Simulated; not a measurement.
# Lattice vibrations of BaWO₄ along high-symmetry lines

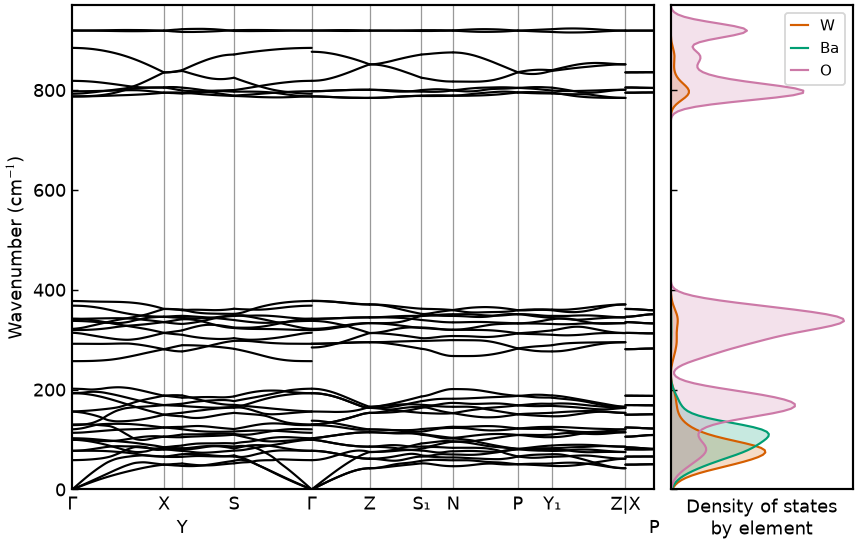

BaWO₄ (space group I4₁/a, No. 88), a = 5.606 Å and c = 12.551 Å. The phonons were computed with PBEsol from force constants that density-functional perturbation theory gave on 2 × 2 × 2 wavevectors (a plane-wave cutoff of 420 eV and 8 × 8 × 8 k-points), at the computed lattice constants. The density of states beside it is slightly smoothed.

With 12 atoms in the primitive cell there are 36 branches, three of them acoustic. The highest frequency on these lines is 923 cm⁻¹, between Y₁ and Z, about 30 % of the way from Y₁. Between 378 and 784 cm⁻¹ there are no modes; this gap parts the lower 28 branches from the upper 8. Along Γ–Z, for example, the two lowest branches coincide: they are the transverse acoustic pair, which reaches 42.5 cm⁻¹ at Z. The zero-point energy comes to 62 meV per atom.

Run time: 24 s on 1 × NVIDIA GB200 with 16 threads of Arm Neoverse V2, shared host (DFPT phonons, PBEsol, BaWO4, 12 atoms, k-mesh 8×8×8, cutoff 420 eV, q-mesh 2×2×2).
